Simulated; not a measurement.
# V_C in SiC (F-43m), charge +1, part 2 of 2

One charge state (+1) of a vacancy in SiC (F-43m), run in a cell of 54 host atoms with 1 C taken out.

Plane-wave PAW DFT, r2SCAN; relaxation and single points of a defect supercell at fixed charge in a uniform background.

So far: Starting point; Geometry, r2SCAN.

**2. Geometry, r2SCAN (continued)**

Level of this step: plane-wave PAW DFT, r2SCAN; relaxation of all atoms of a defect supercell at fixed charge in a uniform background; PAW set soft_1.

Relaxation path:

```csv
step,energy less that of the first step (eV),largest force component (eV/Å)
1,0.0000,2.8327
2,-1.4247,1.5377
3,-1.8457,0.0916
4,-1.8477,0.0441
5,-1.8481,0.0153
6,-1.8482,0.0084
7,-1.8483,0.0142
8,-1.8478,0.0941
9,-1.8486,0.0347
10,-1.8492,0.0429
11,-1.8498,0.0585
12,-1.7666,0.7800
13,-1.8508,0.0508
14,-1.8521,0.0850
15,-1.8533,0.0386
16,-1.8538,0.0337
17,-1.8539,0.0287
18,-1.8539,0.0232
19,-1.8541,0.0068
```

Relaxation steps 8, 12 were tried and not accepted.

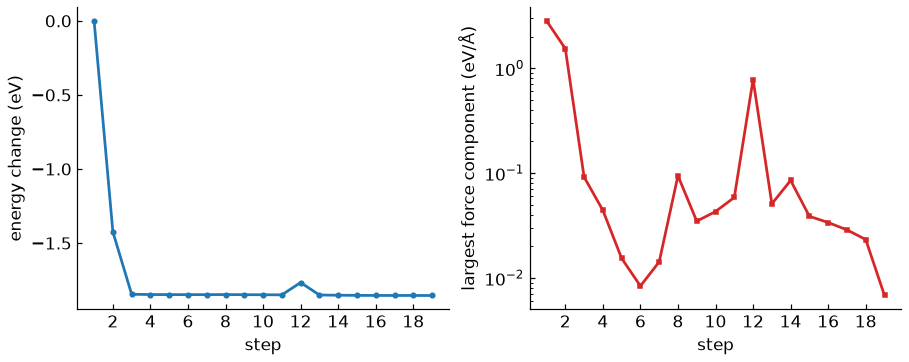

Energy and largest force along the relaxation.

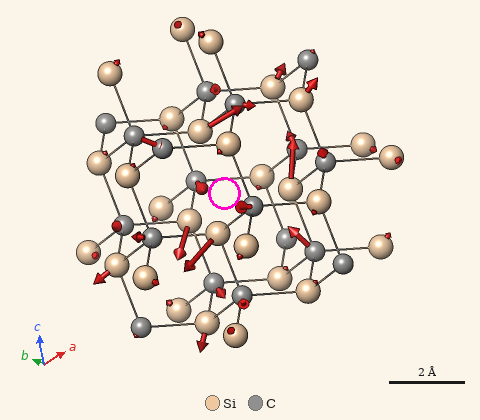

Displacements in the relaxation from the typed sites near the centre, exaggerated, the mean shift taken out; the longest in the cell stands for 0.06 Å. A ring marks the centre wherever it is empty.

The atoms that moved most (Å, from the sites as typed, ahead of the random displacement, the mean shift of all atoms taken out):

```csv
atom,dx,dy,dz,length
Si27,0.024,-0.055,0.024,0.064
Si32,-0.031,-0.046,-0.030,0.063
Si28,-0.017,0.049,0.020,0.055
Si44,0.020,0.048,-0.017,0.055
C22,0.034,-0.008,0.034,0.049
C33,-0.033,-0.006,-0.034,0.048
C12,-0.028,0.007,0.028,0.040
C43,0.028,0.007,-0.028,0.040
```

The largest force component ends at 0.0068 eV/Å, within the tolerance of 0.02 eV/Å. The energy fell by 1.85 eV, counted from the randomly displaced start.

Neighbours of the ideal centre at the end:

```csv
atom,distance (Å)
Si32,1.822
Si27,1.832
Si44,1.836
Si28,1.841
C22,2.938
C33,2.942
C43,2.946
C12,2.952
C31,2.989
C26,2.989
C39,2.992
C16,2.992
C10,2.992
C24,2.995
C45,2.996
C29,2.999
```

**3. Single point**

This run also reports how far each state near the gap is spread, and the spin density at the nuclei.

qp1_M1.point/input.yaml reads:

```yaml
crystal:
  checkpoint: "../qp1_M1.relax.run"
  host: checkpoint
total_charge: 1
basis:
  ecutwfc: 500
  xc_grid: 2
hamiltonian:
  xc: r2scan
  pseudopotentials: { kind: paw, paw: { folder: soft_1 } }
kpoints:
  mp_grid: { grid: [2, 2, 2], shift: [0.5, 0.5, 0.5] }
magnetization:
  spin_polarized: true
  initial_magnetization: 1
  spin_locking: { lock_magnetization: hard }
scf:
  occupations: { method: fixed }
  max_iter: 60
output:
  forces: true
  eigenvalues: true
  charged_corrections:
    epsilon: 7.06
    static_epsilon: 10.43
    defect_position: [0.416667, 0.416667, 0.416667]
  eigenstates: { localisation: true }
  populations: true
  efg: {}
  band_densities: [{ bands: [v1, v1] }, { bands: [c1, c1] }]
  write_density: true
  write_potential: true
  volumetric_format: npy
checkpoint:
  read: "../qp1_M1.relax.run"
  write: "../qp1_M1.point.run"
  compress: false
  write_wavefunctions: false
  write_every: 100000
```

The run is started by

```sh
dft run input.yaml --threads 4 --pin off --max-ram 7536MiB --backend cpu --events-out ev --progress --plain --runs-dir out
```

Numbers of over 12 decimals in the logs are rounded to 6 here.

Output:

```text
[...]
crystal.checkpoint: the structure is that of <dir>, a `relax` run, at its step 19: its result, under r2scan at a charge of 1 e; 53 atoms read, 0 with a starting moment; crystal.structure_sha256 for this input is
[...]
Crystal: 53 atoms, lattice volume = 509.401 Å³
Basis set: ecut = 500 eV, 12939 PW (Γ), exchange–correlation on 144×144×144 points (8 copies of the dense FFT grid, shifted against one another)
Bands: 159, of which v1, the nominal top of the filled ones, is band 106 counted from 1 (105 counted from 0)
Symmetry: 1 space group operations
[...]
k-points: 4 of 8 (time reversal used)
[...]
Stability of the state it starts from, as read at its close in the collinear treatment: not read, because the mixer in use, unlike msr1, does not test its closes by its own steps (another_mixer); its run was given moments
Starting moments: Σ|m| = 1 μB on 53 of 53 sites; this step starts from the density that it was given
[...]
SCF iter   1: F=—  HF=-23818.251714 eV  |F-HF|=—  |Δ(HF+E_count)|=         —  Δρ=2.42e-7 (↑2.42e-7 ↓2.36e-7)  dr2=8.59e-10  dr2_τ=3.59e-12  dr2_m=5.79e-12  M=1.000 μB ∫|m|=1.080 μB  β_m=1.20  ethr=1.29e-12  ⟨swp⟩=3.5  Hψ=2982  notcnv=0
[...]
SCF iter   2: F=-23818.251714 eV  HF=-23818.251714 eV  |F-HF|=3.86e-10  |Δ(HF+E_count)|=  3.13e-10  Δρ=1.82e-7 (↑1.82e-7 ↓1.79e-7)  dr2=4.76e-10  dr2_τ=2.00e-12  dr2_m=1.08e-12  M=1.000 μB ∫|m|=1.080 μB  ethr=1.00e-12  ⟨swp⟩=6.5  Hψ=5263  notcnv=0
SCF 1 converged in 2 iterations: F = -23818.251714 eV  dr2 = 4.76e-10
[...]
this state was not tested for a lower state beside it, because the mixer in use, unlike msr1, does not test its closes by its own steps (another_mixer; see scf.mixing.algorithm and scf.lower_state_search)
SCF converged after 2 iterations
Magnetization: 1.0000 μB (106.0000 up, 105.0000 down)
Absolute magnetization: 1.0830 μB (∫|ρ↑−ρ↓|, with the PAW one-centre terms)
[...]
Per-site moments (μB) at R_I (Å): [(0.000349677, 0.754162), (0.000705678, 0.752501), (0.0060907, 0.752886), [... 50 left out ...]
Free energy (F): -23818.251714 eV
[...]
Internal energy: -23818.251714 eV  (E = F + TS)
E sigma→0 (E₀):  -23818.251714 eV
Fermi energy:    12.200582 (↑ 12.200582, ↓ 10.200651) eV
[...]
--- Forces (eV/Å), atoms counted from 1 ---
  atom   1  Si     0.00031196    -0.00151034    -0.00137678
  atom   2  C      0.00091082    -0.00039889    -0.00131541
  [... 9 atoms left out ...]
  atom  12  C      0.00065012     0.00125523    -0.00182760
  [... 9 atoms left out ...]
  atom  22  C      0.00249828    -0.00170133     0.00282457
  [... 3 atoms left out ...]
  atom  26  C     -0.00541985     0.00073004    -0.00424065
  atom  27  Si     0.00125168     0.00302074    -0.00263412
  atom  28  Si     0.00054073    -0.00124222    -0.00139857
  [... 2 atoms left out ...]
  atom  31  C      0.00174885    -0.00073518     0.00530736
  atom  32  Si     0.00144635     0.00178255     0.00076235
  atom  33  C     -0.00111702     0.00194174    -0.00032317
  [... 9 atoms left out ...]
  atom  43  C     -0.00236488     0.00270299     0.00065521
  atom  44  Si    -0.00095306     0.00250201     0.00080103
  [... 9 atoms left out ...]
  max |Σ_I F_I| component: 3.47e-3 eV/Å
--- PAW observables at the nuclei: V_zz in 10²¹ V/m², potentials from the cell's mean, atoms counted from 1 ---
  [... 22 lines on atoms farther from the defect left out ...]
  atom  12  C  V_zz =    +1.235577   η = 0.1684   by run symmetry: allowed
            electrostatic potential = -419.964701 V   contact ρ = 865.599772 e/Å³   contact ρ_s (e/Å³): all electrons +0.066675, valence +0.063745
  [... 18 lines on atoms farther from the defect left out ...]
  atom  22  C  V_zz =    +1.334275   η = 0.1913   by run symmetry: allowed
[...]
atom  26  C  V_zz =    +0.785469   η = 0.2861   by run symmetry: allowed
[...]
atom  27  Si V_zz =    +6.297870   η = 0.2172   by run symmetry: allowed
[...]
atom  28  Si V_zz =    +5.873260   η = 0.1865   by run symmetry: allowed
[...]
atom  31  C  V_zz =    +0.874219   η = 0.1848   by run symmetry: allowed
[...]
atom  32  Si V_zz =    +6.096435   η = 0.2377   by run symmetry: allowed
[...]
atom  33  C  V_zz =    +1.348522   η = 0.1745   by run symmetry: allowed
[...]
atom  43  C  V_zz =    +1.235938   η = 0.1686   by run symmetry: allowed
[...]
atom  44  Si V_zz =    +5.871906   η = 0.1858   by run symmetry: allowed
[...]
--- Charged-cell corrections in eV (Makov–Payne, q = +1.000 e, ε = 7.060 of the electrons, 10.430 with the ions) ---
[...]
E_corr1          = +0.368811  (monopole, q²α_M/2εL)
  F Makov-Payne    = n/a  (the rows are of the electrons' constant alone; dft place-levels tells what screens the charge)
[...]
--- Band table (eV; the first three rows and the last of 8) ---
[...]
[... further k-points left out ...]
--- Löwdin populations: 53 sites ---
  site symbol       q [e]    m [muB]
     0     Si      2.8745     0.0003
     1      C      5.0186     0.0016
  [... 9 atoms left out ...]
    11      C      4.9829     0.0029
  [... 9 atoms left out ...]
    21      C      4.9803     0.0050
  [... 3 atoms left out ...]
    25      C      4.9936     0.0232
    26     Si      3.1165     0.1355
    27     Si      3.1361     0.1945
  [... 2 atoms left out ...]
    30      C      4.9914     0.0123
    31     Si      3.1305     0.1642
    32      C      4.9806     0.0070
  [... 9 atoms left out ...]
    42      C      4.9829     0.0029
    43     Si      3.1362     0.1943
  [... 9 atoms left out ...]
  spilling = 0.010592 (of n_electrons = 211.000000)
--- Band densities, each state counted as filled ---
  window                                       electrons  max residual (eV)  cut levels
  bands: [v1, v1]                    1.000000 + 1.000000             1.3e-5           0
  bands: [c1, c1]                    1.000000 + 1.000000             9.4e-5           0
```

Elapsed: 21 s, on 4 threads of Intel Xeon 6975P-C (Granite Rapids), shared host; peak memory 2.5 GiB; 80 s of CPU time.

States next to the filling edge at the first k-point, on the run's own zero (eigenstates.tsv). The participation number counts the atoms that a state is spread over, of 53; bands count from 0.

```csv
spin,band,energy (eV),occupation,participation,largest share on,share
down,99,9.543,1.00,37.4,C12,0.04
down,100,9.614,1.00,34.9,C53,0.05
down,101,9.689,1.00,35.8,C6,0.04
down,102,9.714,1.00,35.9,C41,0.05
down,103,10.194,1.00,32.9,C18,0.05
down,104,10.201,1.00,33.6,C14,0.05
down,105,12.796,0.00,11.8,Si27,0.23
down,106,13.254,0.00,29.2,Si32,0.12
down,107,13.321,0.00,35.3,Si28,0.08
down,108,13.555,0.00,24.5,Si32,0.12
down,109,13.587,0.00,19.7,Si28,0.13
up,100,9.601,1.00,33.9,C53,0.05
up,101,9.672,1.00,35.6,C6,0.05
up,102,9.698,1.00,35.6,C41,0.05
up,103,10.180,1.00,32.5,C18,0.05
up,104,10.182,1.00,33.0,C14,0.05
up,105,12.201,1.00,11.5,Si27,0.21
up,106,12.916,0.00,11.3,Si32,0.23
up,107,13.122,0.00,13.1,Si28,0.17
up,108,13.316,0.00,45.4,Si28,0.05
up,109,13.440,0.00,42.3,Si28,0.06
up,110,13.558,0.00,47.1,Si27,0.05
```

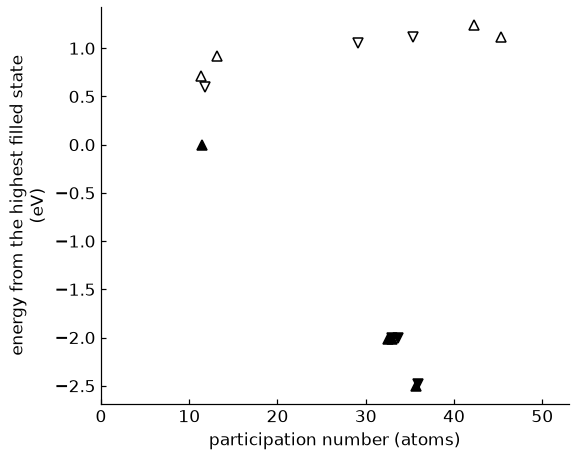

States next to the filling edge at the first k-point: energy against spread. Filled marks are occupied, open marks empty; triangles up and down are the spins.

Under r2SCAN at the first k-point of a 2×2×2 shifted mesh, the highest filled state is spin up, spread over 11 of 53 atoms, and the lowest empty one, 0.60 eV above it, is spin down, spread over 12 of 53 atoms.

Löwdin populations of the atoms near the centre, and their excess over far atoms of the same element, which can also hold differences between inequivalent host sites (the log counts sites from 0):

```csv
atom,distance from the centre (Å),electrons,excess
Si32,1.82,3.131,0.255
Si27,1.83,3.117,0.241
Si44,1.84,3.136,0.260
Si28,1.84,3.136,0.260
C22,2.94,4.980,-0.039
C33,2.94,4.981,-0.039
C43,2.95,4.983,-0.037
C12,2.95,4.983,-0.037
```

The atoms' spheres hold 0.30 of the 1 μB, none over 0.04 μB.

Isotropic hyperfine couplings from the contact spin densities (Fermi contact term with core polarisation, no dipolar part), the largest:

```csv
atom,isotope,distance from the centre (Å),contact spin density (e/Å³),A (MHz)
Si28,29Si,1.84,1.48,-195.2
Si44,29Si,1.84,1.48,-195.1
Si32,29Si,1.82,1.26,-165.8
Si27,29Si,1.83,1.03,-135.6
Si19,29Si,4.60,0.326,-43.0
Si3,29Si,4.61,0.326,-43.0
Si7,29Si,4.60,0.242,-31.9
Si25,29Si,4.60,0.237,-31.2
Si9,29Si,4.61,0.237,-31.2
C31,13C,2.99,0.166,27.6
```

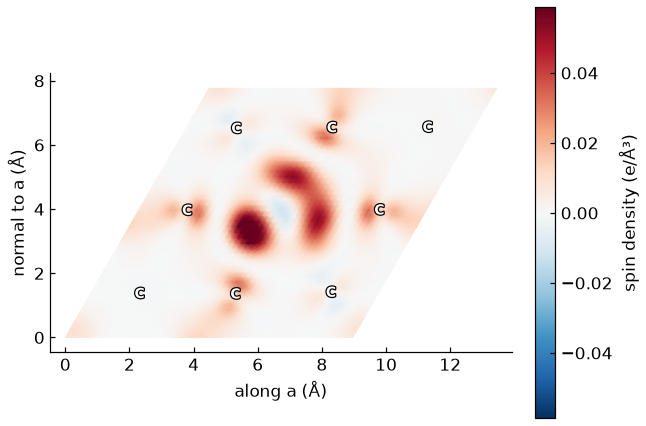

Spin density in the ac plane at fractional y = 0.417, through the centre, with atoms of C within 0.45 Å of it.

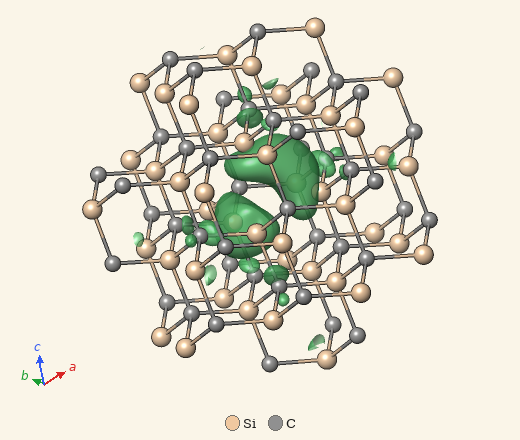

Surface of spin density = 0.016 e/Å³, which holds about 50 % of the integral of its size. Atoms within 5.5 Å of the centre are drawn.

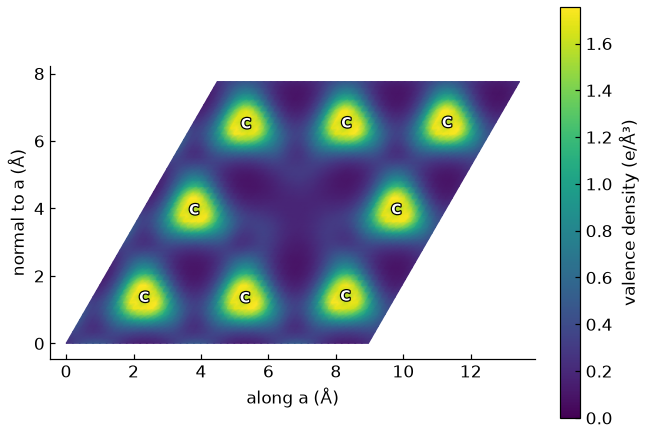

Valence density in the ac plane at fractional y = 0.417, through the centre, with atoms of C within 0.45 Å of it. It is the smooth field of the valence electrons, not physical close to the nuclei.

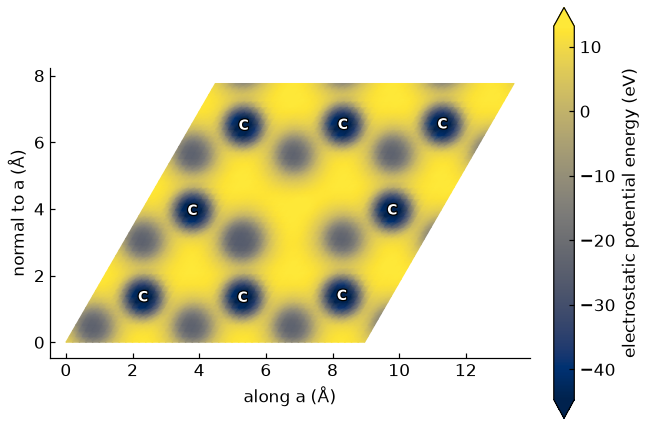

Electrostatic potential energy in the ac plane at fractional y = 0.417, through the centre, with atoms of C within 0.45 Å of it. With pseudopotentials it is smooth inside the atoms' cores, unlike the true potential.

From the caveats of place-levels on the r2SCAN run of this state at a 2×2×2 shifted mesh, each cut to its opening words:

- charge +1 (1 μB): it parts from the run at its places by a charge that spreads by about 1.3 Å along one vector (1.3 Å or more is wide), by its potential at epsilon 7.06, taken [...]
- charge +1 (1 μB): its alignment with the host at atomic sites is doubtful: the mean over the far sites moves by -0.1857 eV from their farther parts to their nearer, more than [...]
- charge +1 (1 μB): flagged: stability check not made

**4. Outcome**

```yaml
charge: +1
total_moment: 1.00 μB, locked in the input
energy_gained_in_the_first_finished_relaxation_of_this_state_as_set_up: 1.85 eV, from the randomly displaced start
largest_displacement_from_the_ideal_sites: 0.06 Å
atoms_nearest_to_the_centre: Si 1.82, Si 1.83, Si 1.84, Si 1.84, C 2.94, C 2.94, C 2.95, C 2.95, C 2.99, C 2.99, C 2.99, C 2.99, C 2.99, C 2.99 Å
correction_by_place_levels_image_charge_and_alignment_r2scan: 0.03 eV
highest_filled_state_at_the_first_k_point: spin up, spread over 11 of 53 atoms
lowest_empty_state_at_the_first_k_point: 0.60 eV above it, spin down, spread over 12 of 53 atoms
largest_contact_hyperfine_coupling: -195 MHz (29Si, Si28)
```

What this shows: At charge +1 the cell relaxes by 1.85 eV from its start (a figure that depends in part on that start) in its first finished relaxation; after the last one (r2SCAN) atoms stand up to 0.06 Å from the ideal sites; at the first k-point the highest filled state is spread over 11 of 53 atoms and the lowest empty one lies 0.60 eV above it. place-levels (r2SCAN) holds charge +1 at 1 μB, and puts (+2/+1) at 1.12 eV and (+1/0) at 1.56 eV above the valence top, with a gap of 1.64 eV. The energy fell by 1.854 eV from the randomly displaced start; against the sites as typed, Si27 ends farthest off, by 0.06 Å, once the mean shift is taken out. Against a neutral run at the same places, place-levels reads the difference in charge as wide (1.34 Å where it is widest against the cell, wide from 1.27 Å); the carrier so read can be that of either run. Keep in mind: the images are only 9.0 Å apart; r2SCAN makes the gap too small and tends to spread out bound carriers.

[Logs are printed without paths, hosts, clocks, repeated set-up lines and the standing remarks that a program may print on its own settings, such as how far it seeks lower states.]

[Hosts, paths, dates, database ids (printed as entryN), source tags and the programs' standing remarks are cut or masked in the printed files.]

[A defect's name tells the site on which it was built; relaxed atoms can leave that site.]

[For some hosts the program warned that the k-mesh of the response run may be too coarse for force constants and the static dielectric constant; such warnings are not shown here.]
